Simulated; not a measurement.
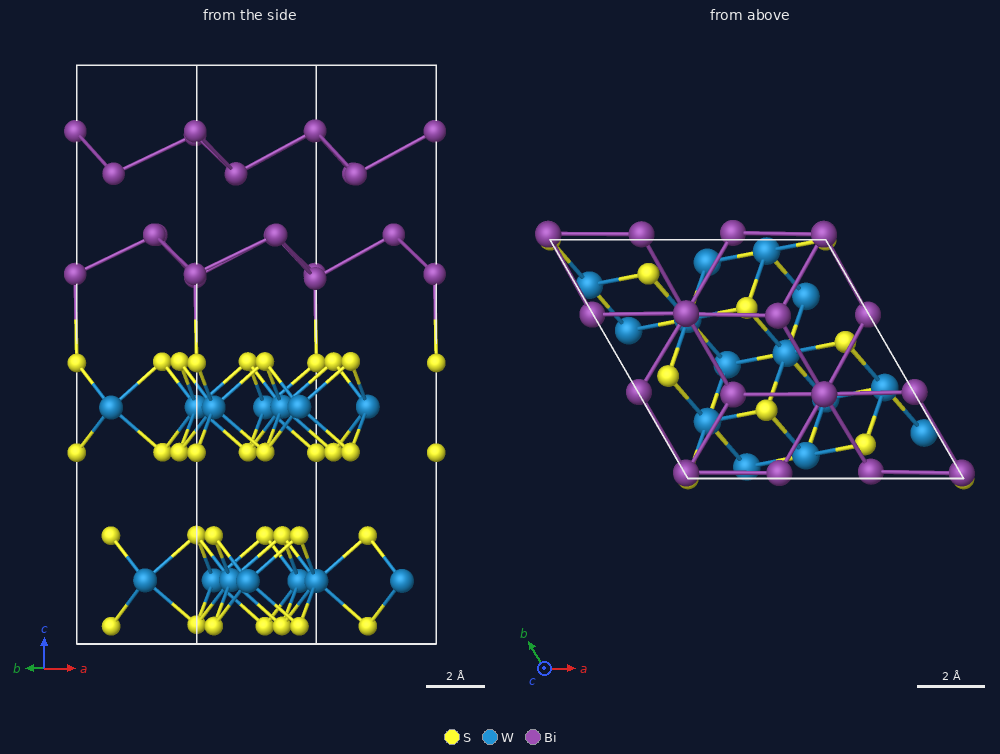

A ball-and-stick picture of a periodic stack of two materials, seen from the side and from above; the box is the simulation cell in a reduced setting, and 1×1 cells are drawn in the plane (a layer on the cell's face shows at both ends).

Q: Which crystals and which planes make up the interface?

A: WS2 (0 0 1) (R3m, 42 atoms) and Bi (1 0 1) (R-3m, 12 atoms).

Q: Give the in-plane cell and the period of the stack.

A: The in-plane vectors are 8.35 and 8.35 Å long, those of WS2, to which Bi is strained; the stack repeats after 20.2 Å.

The atoms and the stacking vector were relaxed with the program, DFT PBE+D3(BJ), scalar-relativistic, plane waves, PAW, the in-plane cell held. The two parents, named as they started, are listed structures, not always the stable forms, and thin layers can change their stacking on relaxation.

Cost: the PBE+D3(BJ) cell relaxation behind this (54 atoms in its input) took 19 min of wall time on 8 threads of AMD EPYC 9R45 (Zen 5), with a peak memory of 17 GiB. The host was shared, so the time is rough. The program was a development build.
